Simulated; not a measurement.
Geometry relaxation of CH7FSi (part 1 of 2)

System: CH7FSi.
Method: RKS PBE0-D4/def2-TZVP.

Figures and captions count atoms from 1; the log counts them from 0 in places.

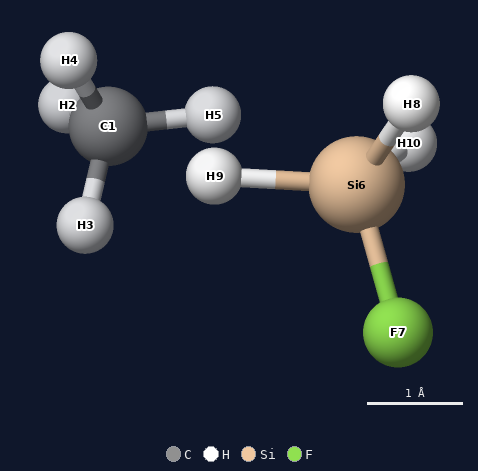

*The input geometry (ball-and-stick view, seen at a tilt; atoms are numbered from 1 in the order of the input).*

Bond lengths as drawn: C–H 1.11 Å, F–Si 1.64 Å and H–Si 1.50 Å.

## Input
```yaml
crystal:
  periodic: [false, false, false]
  atoms:
    - {symbol: C, position_ang: [0.001925, 0.013768, -2.017927]}
    - {symbol: H, position_ang: [0.233938, -0.212834, -3.075536]}
    - {symbol: H, position_ang: [-1.047245, -0.262955, -1.802210]}
    - {symbol: H, position_ang: [0.142046, 1.095348, -1.832726]}
    - {symbol: H, position_ang: [0.677797, -0.564287, -1.360232]}
    - {symbol: Si, position_ang: [0.024003, 0.009511, 1.998652]}
    - {symbol: F, position_ang: [-1.089006, -0.952901, 2.719283]}
    - {symbol: H, position_ang: [0.708613, 0.827909, 3.055632]}
    - {symbol: H, position_ang: [-0.676277, 0.906480, 1.021186]}
    - {symbol: H, position_ang: [1.024307, -0.859939, 1.293779]}
basis:
  gaussian: {orbitals: def2-TZVP}
hamiltonian: {xc: pbe0, dispersion: d4}
relax: {f_tol: 0.005, max_steps: 200}
```

Command:
```bash
dft run in.yaml --threads 4 --pin off --events-out ev --progress --plain --max-ram 9574MiB
```

## Output
```
Functional definition: PBE0
  name "PBE0"
  cite "Adamo & Barone, J. Chem. Phys. 110, 6158 (1999) doi:10.1063/1.478522"
  cite "Perdew, Burke & Ernzerhof, Phys. Rev. Lett. 77, 3865 (1996) doi:10.1103/PhysRevLett.77.3865"
  parent pbe
  parameter a = 0.25
  parameter kappa = 0.804
  parameter beta = 0.06672455060314922
  exchange = (1 - a)*pbe_x(kappa = kappa, mu = beta*pi^2/3) + a*exact_x
  correlation = pbe_c(beta = beta)
912 factors; their error is unknown
mean field evaluation 1: about -11735.8877 eV, gradient 5.3e1 eV
mean field evaluation 2: about -11733.2158 eV, gradient 6.5e1 eV
mean field evaluation 4: about -11741.4053 eV, gradient 2.2e0 eV
mean field evaluation 8: about -11741.4157 eV, gradient 4.4e-2 eV
mean field evaluation 16: about -11741.4541 eV, gradient 3.7e-5 eV
mean field -11741.45410272 eV, -431.4904796317 hartree, gradient 3.7e-5 eV, S^2 0.000000; 0 other end points of the search recorded, 0 dependent functions left out
the calculation of the forces begins
reference -11741.45413503 eV, -431.4904808190 hartree; 18, 18 occupied and 123, 123 virtual orbitals, 912 factors
relax step   1: F+E_penalty+E_count = -11741.54032496 eV  Δ(F+E_penalty+E_count) = +0.000e0 eV  max|allowed force component| = 8.180e-1 eV/Å  Δτ_max = 0.0000 Å  (25 SCF iters, accepted)
these checks for a lower state are left out or cut short: starts, cluster_reference, orbital_swaps, neighbouring_geometries, increment
912 factors; their error is unknown
mean field -11741.50111055 eV, -431.4922071374 hartree, gradient 2.3e-5 eV, S^2 0.000000; 0 other end points of the search recorded, 0 dependent functions left out
[... from here on the field's lines of each further geometry are left out, up to the last ...]
relax step   2: F+E_penalty+E_count = -11741.58536907 eV  Δ(F+E_penalty+E_count) = -4.504e-2 eV  max|allowed force component| = 4.714e-1 eV/Å  Δτ_max = 0.0913 Å  (28 SCF iters, accepted)
relax step   3: F+E_penalty+E_count = -11741.59523201 eV  Δ(F+E_penalty+E_count) = -9.863e-3 eV  max|allowed force component| = 1.015e-1 eV/Å  Δτ_max = 0.0304 Å  (28 SCF iters, accepted)
relax step   4: F+E_penalty+E_count = -11741.59581351 eV  Δ(F+E_penalty+E_count) = -5.815e-4 eV  max|allowed force component| = 1.378e-2 eV/Å  Δτ_max = 0.0351 Å  (28 SCF iters, accepted)
relax step   5: F+E_penalty+E_count = -11741.59596801 eV  Δ(F+E_penalty+E_count) = -1.545e-4 eV  max|allowed force component| = 2.480e-2 eV/Å  Δτ_max = 0.0333 Å  (27 SCF iters, accepted)
relax step   6: F+E_penalty+E_count = -11741.59610137 eV  Δ(F+E_penalty+E_count) = -1.334e-4 eV  max|allowed force component| = 4.036e-2 eV/Å  Δτ_max = 0.0375 Å  (27 SCF iters, accepted)
relax step   7: F+E_penalty+E_count = -11741.59623894 eV  Δ(F+E_penalty+E_count) = -1.376e-4 eV  max|allowed force component| = 3.991e-2 eV/Å  Δτ_max = 0.0240 Å  (28 SCF iters, accepted)
relax step   8: F+E_penalty+E_count = -11741.59642010 eV  Δ(F+E_penalty+E_count) = -1.812e-4 eV  max|allowed force component| = 4.851e-2 eV/Å  Δτ_max = 0.0403 Å  (27 SCF iters, accepted)
relax step   9: F+E_penalty+E_count = -11741.59651732 eV  Δ(F+E_penalty+E_count) = -9.722e-5 eV  max|allowed force component| = 5.479e-2 eV/Å  Δτ_max = 0.0242 Å  (27 SCF iters, accepted)
relax step  10: F+E_penalty+E_count = -11741.59662862 eV  Δ(F+E_penalty+E_count) = -1.113e-4 eV  max|allowed force component| = 5.910e-2 eV/Å  Δτ_max = 0.0243 Å  (27 SCF iters, accepted)
relax step  11: F+E_penalty+E_count = -11741.59678543 eV  Δ(F+E_penalty+E_count) = -1.568e-4 eV  max|allowed force component| = 6.409e-2 eV/Å  Δτ_max = 0.0421 Å  (27 SCF iters, accepted)
relax step  12: F+E_penalty+E_count = -11741.59697662 eV  Δ(F+E_penalty+E_count) = -1.912e-4 eV  max|allowed force component| = 4.370e-2 eV/Å  Δτ_max = 0.0280 Å  (28 SCF iters, accepted)
relax step  13: F+E_penalty+E_count = -11741.59722695 eV  Δ(F+E_penalty+E_count) = -2.503e-4 eV  max|allowed force component| = 7.515e-2 eV/Å  Δτ_max = 0.0537 Å  (27 SCF iters, accepted)
relax step  14: F+E_penalty+E_count = -11741.59747931 eV  Δ(F+E_penalty+E_count) = -2.524e-4 eV  max|allowed force component| = 8.167e-2 eV/Å  Δτ_max = 0.0406 Å  (27 SCF iters, accepted)
relax step  15: F+E_penalty+E_count = -11741.59777565 eV  Δ(F+E_penalty+E_count) = -2.963e-4 eV  max|allowed force component| = 1.416e-1 eV/Å  Δτ_max = 0.0929 Å  (28 SCF iters, accepted)
relax step  16: F+E_penalty+E_count = -11741.59836481 eV  Δ(F+E_penalty+E_count) = -5.892e-4 eV  max|allowed force component| = 1.166e-1 eV/Å  Δτ_max = 0.0316 Å  (28 SCF iters, accepted)
relax step  17: F+E_penalty+E_count = -11741.59981958 eV  Δ(F+E_penalty+E_count) = -1.455e-3 eV  max|allowed force component| = 1.164e-1 eV/Å  Δτ_max = 0.1119 Å  (28 SCF iters, accepted)
relax step  18: F+E_penalty+E_count = -11741.59772824 eV  Δ(F+E_penalty+E_count) = +2.091e-3 eV  max|allowed force component| = 3.788e-1 eV/Å  Δτ_max = 0.1964 Å  (28 SCF iters, rejected (line search))
relax step  19: F+E_penalty+E_count = -11741.60132779 eV  Δ(F+E_penalty+E_count) = -1.508e-3 eV  max|allowed force component| = 9.018e-2 eV/Å  Δτ_max = 0.0957 Å  (27 SCF iters, accepted)
relax step  20: F+E_penalty+E_count = -11741.60282101 eV  Δ(F+E_penalty+E_count) = -1.493e-3 eV  max|allowed force component| = 1.031e-1 eV/Å  Δτ_max = 0.0975 Å  (27 SCF iters, accepted)
relax step  21: F+E_penalty+E_count = -11741.60493389 eV  Δ(F+E_penalty+E_count) = -2.113e-3 eV  max|allowed force component| = 1.444e-1 eV/Å  Δτ_max = 0.1462 Å  (28 SCF iters, accepted)
relax step  22: F+E_penalty+E_count = -11741.60691476 eV  Δ(F+E_penalty+E_count) = -1.981e-3 eV  max|allowed force component| = 1.633e-1 eV/Å  Δτ_max = 0.0994 Å  (27 SCF iters, accepted)
relax step  23: F+E_penalty+E_count = -11741.60939093 eV  Δ(F+E_penalty+E_count) = -2.476e-3 eV  max|allowed force component| = 2.300e-1 eV/Å  Δτ_max = 0.1502 Å  (28 SCF iters, accepted)
relax step  24: F+E_penalty+E_count = -11741.61252842 eV  Δ(F+E_penalty+E_count) = -3.137e-3 eV  max|allowed force component| = 1.759e-1 eV/Å  Δτ_max = 0.0815 Å  (27 SCF iters, accepted)
relax step  25: F+E_penalty+E_count = -11741.61455407 eV  Δ(F+E_penalty+E_count) = -2.026e-3 eV  max|allowed force component| = 1.106e-1 eV/Å  Δτ_max = 0.0943 Å  (27 SCF iters, accepted)
relax step  26: F+E_penalty+E_count = -11741.61538128 eV  Δ(F+E_penalty+E_count) = -8.272e-4 eV  max|allowed force component| = 3.235e-2 eV/Å  Δτ_max = 0.0453 Å  (28 SCF iters, accepted)
relax step  27: F+E_penalty+E_count = -11741.61557890 eV  Δ(F+E_penalty+E_count) = -1.976e-4 eV  max|allowed force component| = 1.677e-2 eV/Å  Δτ_max = 0.0210 Å  (28 SCF iters, accepted)
relax step  28: F+E_penalty+E_count = -11741.61565314 eV  Δ(F+E_penalty+E_count) = -7.425e-5 eV  max|allowed force component| = 8.272e-3 eV/Å  Δτ_max = 0.0175 Å  (28 SCF iters, accepted)
relax step  29: F+E_penalty+E_count = -11741.61572683 eV  Δ(F+E_penalty+E_count) = -7.369e-5 eV  max|allowed force component| = 3.103e-2 eV/Å  Δτ_max = 0.0516 Å  (27 SCF iters, accepted)
relax step  30: F+E_penalty+E_count = -11741.61577550 eV  Δ(F+E_penalty+E_count) = -4.866e-5 eV  max|allowed force component| = 1.745e-2 eV/Å  Δτ_max = 0.0164 Å  (28 SCF iters, accepted)
relax step  31: F+E_penalty+E_count = -11741.61580876 eV  Δ(F+E_penalty+E_count) = -3.326e-5 eV  max|allowed force component| = 4.027e-3 eV/Å  Δτ_max = 0.0066 Å  (29 SCF iters, accepted)
relax step  32: F+E_penalty+E_count = -11741.61581908 eV  Δ(F+E_penalty+E_count) = -1.033e-5 eV  max|allowed force component| = 3.706e-3 eV/Å  Δτ_max = 0.0079 Å  (29 SCF iters, accepted)
relax step  33: F+E_penalty+E_count = -11741.61582682 eV  Δ(F+E_penalty+E_count) = -7.735e-6 eV  max|allowed force component| = 5.287e-3 eV/Å  Δτ_max = 0.0099 Å  (28 SCF iters, accepted)
relax step  34: F+E_penalty+E_count = -11741.61583478 eV  Δ(F+E_penalty+E_count) = -7.963e-6 eV  max|allowed force component| = 4.227e-3 eV/Å  Δτ_max = 0.0111 Å  (28 SCF iters, accepted)
relax step  35: F+E_penalty+E_count = -11741.61584513 eV  Δ(F+E_penalty+E_count) = -1.035e-5 eV  max|allowed force component| = 5.786e-3 eV/Å  Δτ_max = 0.0173 Å  (28 SCF iters, accepted)
relax step  36: F+E_penalty+E_count = -11741.61585257 eV  Δ(F+E_penalty+E_count) = -7.441e-6 eV  max|allowed force component| = 9.837e-3 eV/Å  Δτ_max = 0.0147 Å  (28 SCF iters, accepted)
relax step  37: F+E_penalty+E_count = -11741.61585838 eV  Δ(F+E_penalty+E_count) = -5.804e-6 eV  max|allowed force component| = 1.126e-2 eV/Å  Δτ_max = 0.0084 Å  (29 SCF iters, accepted)
relax step  38: F+E_penalty+E_count = -11741.61586546 eV  Δ(F+E_penalty+E_count) = -7.081e-6 eV  max|allowed force component| = 1.133e-2 eV/Å  Δτ_max = 0.0129 Å  (28 SCF iters, accepted)
relax step  39: F+E_penalty+E_count = -11741.61586990 eV  Δ(F+E_penalty+E_count) = -4.440e-6 eV  max|allowed force component| = 9.417e-3 eV/Å  Δτ_max = 0.0091 Å  (28 SCF iters, accepted)
relax step  40: F+E_penalty+E_count = -11741.61587469 eV  Δ(F+E_penalty+E_count) = -4.794e-6 eV  max|allowed force component| = 7.162e-3 eV/Å  Δτ_max = 0.0110 Å  (28 SCF iters, accepted)
relax step  41: F+E_penalty+E_count = -11741.61587884 eV  Δ(F+E_penalty+E_count) = -4.149e-6 eV  max|allowed force component| = 6.025e-3 eV/Å  Δτ_max = 0.0132 Å  (28 SCF iters, accepted)
the calculation of the forces begins
reference -11741.52217775 eV, -431.4929813426 hartree; 18, 18 occupied and 123, 123 virtual orbitals, 912 factors
relax step  42: F+E_penalty+E_count = -11741.61588150 eV  Δ(F+E_penalty+E_count) = -2.661e-6 eV  max|allowed force component| = 3.412e-3 eV/Å  Δτ_max = 0.0112 Å  (28 SCF iters, accepted)
912 factors; their error is unknown
mean field evaluation 320: about -11741.5221 eV, gradient 4.7e-5 eV
```

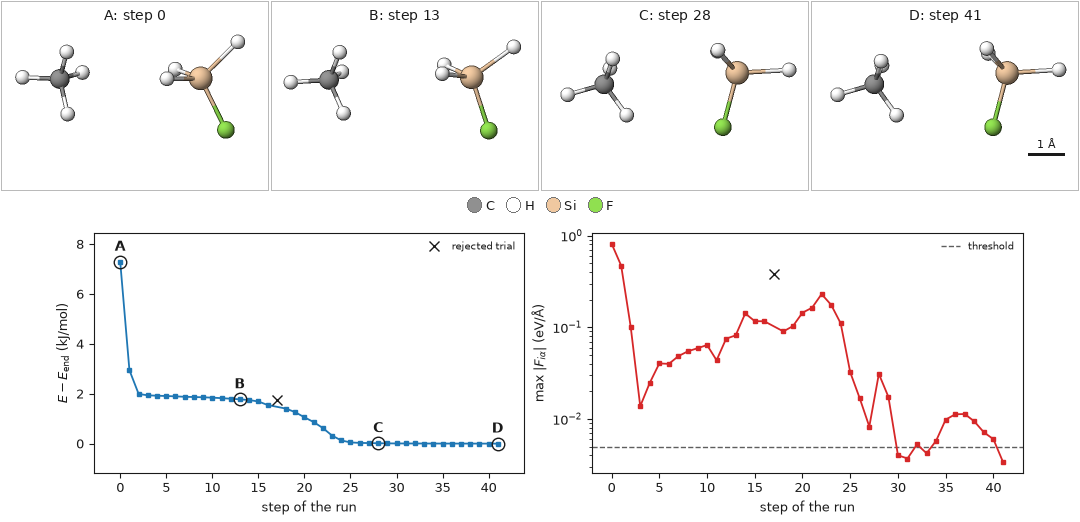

*Frames of the relaxation (ball-and-stick view, seen at a tilt) above the curves, on which the letters mark them (the first geometry is step 0 here and step 1 in the log).*

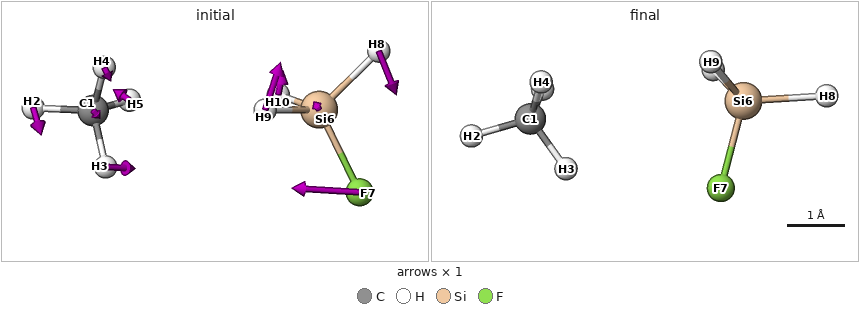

*Before (left) and after (right) the relaxation, at one scale (ball-and-stick view, seen at a tilt). The pink arrows give the displacements, at true length.*

The largest move after the best rigid fit is that of F7, 1.25 Å. By element the largest moves are F 1.25 Å, H 0.91 Å, C 0.21 Å, Si 0.20 Å. Among the contacts that change: Si6–F7 1.638 → 1.601 Å, Si6–H10 1.501 → 1.481 Å, C1–H2 1.106 → 1.090 Å. Over 41 geometry steps the energy falls by 7.29 kJ/mol. The largest force component goes from 0.82 to 0.0034 eV/Å. The line search rejected the trial step at point 17 (counted from 0) and went back. (Atoms are counted from 1 in the order of the input.)

```
mean field -11741.52214548 eV, -431.4929801568 hartree, gradient 2.6e-5 eV, S^2 0.000000; 1 other end points of the search recorded, 0 dependent functions left out
the calculation of the forces begins
reference -11741.52217775 eV, -431.4929813426 hartree; 18, 18 occupied and 123, 123 virtual orbitals, 912 factors
Total energy: -11741.61591377 eV, -431.4964260780 hartree
Atom 0 at    -0.072117    -0.152006    -1.886286 Å, force     0.000471     0.000462    -0.001861 eV/Å
Atom 1 at    -0.303320    -0.356966    -2.931298 Å, force     0.001248     0.000974     0.003412 eV/Å
Atom 2 at    -0.810461    -0.638611    -1.249424 Å, force    -0.000068    -0.000017     0.000052 eV/Å
Atom 3 at    -0.095033     0.924504    -1.716358 Å, force     0.000452    -0.002857    -0.000658 eV/Å
Atom 4 at     0.921081    -0.536697    -1.654390 Å, force    -0.002130     0.001427    -0.000929 eV/Å
Atom 5 at     0.104441     0.175485     1.895595 Å, force    -0.000173     0.001299    -0.000206 eV/Å
Atom 6 at    -1.147951    -0.740483     1.501738 Å, force     0.000183    -0.000156    -0.000027 eV/Å
Atom 7 at     0.150848     0.278951     3.373422 Å, force     0.000441    -0.000540    -0.000502 eV/Å
Atom 8 at    -0.083117     1.512866     1.286719 Å, force     0.000266    -0.000744     0.000032 eV/Å
Atom 9 at     1.335730    -0.466943     1.380184 Å, force    -0.000689     0.000151     0.000687 eV/Å
Dipole moment:     0.198807     0.144793     0.055848 e Å
```

## Trajectory as extended XYZ (Å, eV, eV/Å), 21 of the 42 frames kept, from step=1 to step=42
```
10
Properties=species:S:1:pos:R:3:forces:R:3 step=1 energy=-11741.54032
C     0.0019    0.0138   -2.0179   -0.0033  -0.0006  -0.0059
H     0.2339   -0.2128   -3.0755   -0.1161   0.1119   0.5251
H    -1.0472   -0.2630   -1.8022    0.5158   0.1354  -0.1084
H     0.1420    1.0953   -1.8327   -0.0676  -0.5286  -0.0944
H     0.6778   -0.5643   -1.3602   -0.3257   0.2786  -0.3364
Si    0.0240    0.0095    1.9987   -0.4607  -0.3975   0.3313
F    -1.0890   -0.9529    2.7193    0.8180   0.7076  -0.5309
H     0.7086    0.8279    3.0556   -0.2025  -0.2262  -0.2130
H    -0.6763    0.9065    1.0212    0.1168  -0.2434   0.2489
H     1.0243   -0.8599    1.2938   -0.2746   0.1629   0.1837
10
Properties=species:S:1:pos:R:3:forces:R:3 step=3 energy=-11741.59523
C     0.0059    0.0110   -2.0739    0.0067  -0.0107  -0.0018
H     0.2092   -0.1966   -3.1233    0.0013  -0.0028  -0.0225
H    -1.0219   -0.2637   -1.8417   -0.0257  -0.0097   0.0074
H     0.1494    1.0726   -1.8795    0.0071   0.0315   0.0069
H     0.6867   -0.5691   -1.4523    0.0125  -0.0105   0.0091
Si    0.0240    0.0155    2.0532   -0.1015  -0.0822   0.0728
F    -1.0643   -0.9280    2.7567    0.0520   0.0441  -0.0372
H     0.6891    0.8136    3.1077    0.0238   0.0226   0.0117
H    -0.6802    0.8957    1.0949    0.0001   0.0207  -0.0246
H     1.0021   -0.8509    1.3581    0.0237  -0.0029  -0.0219
10
Properties=species:S:1:pos:R:3:forces:R:3 step=5 energy=-11741.59597
C     0.0133    0.0052   -2.0747    0.0060  -0.0094  -0.0048
H     0.1656   -0.1692   -3.1402   -0.0053   0.0050   0.0248
H    -1.0039   -0.2766   -1.8020    0.0150   0.0014  -0.0033
H     0.1681    1.0613   -1.8536    0.0007  -0.0113  -0.0025
H     0.7228   -0.5951   -1.5044   -0.0152   0.0124  -0.0133
Si    0.0135    0.0187    2.0567    0.0223   0.0182  -0.0141
F    -1.0720   -0.9260    2.7553   -0.0106  -0.0086   0.0059
H     0.6828    0.8183    3.1103   -0.0051  -0.0057  -0.0009
H    -0.6863    0.9042    1.0971   -0.0008  -0.0047   0.0054
H     0.9963   -0.8408    1.3553   -0.0071   0.0026   0.0028
```

Time and hardware: the PBE0-D4/def2-TZVP relaxation behind this (10 atoms in its input) needed 45 s on 4 threads of Arm Neoverse V2. The host was shared, so the time is rough. The program was a development build.
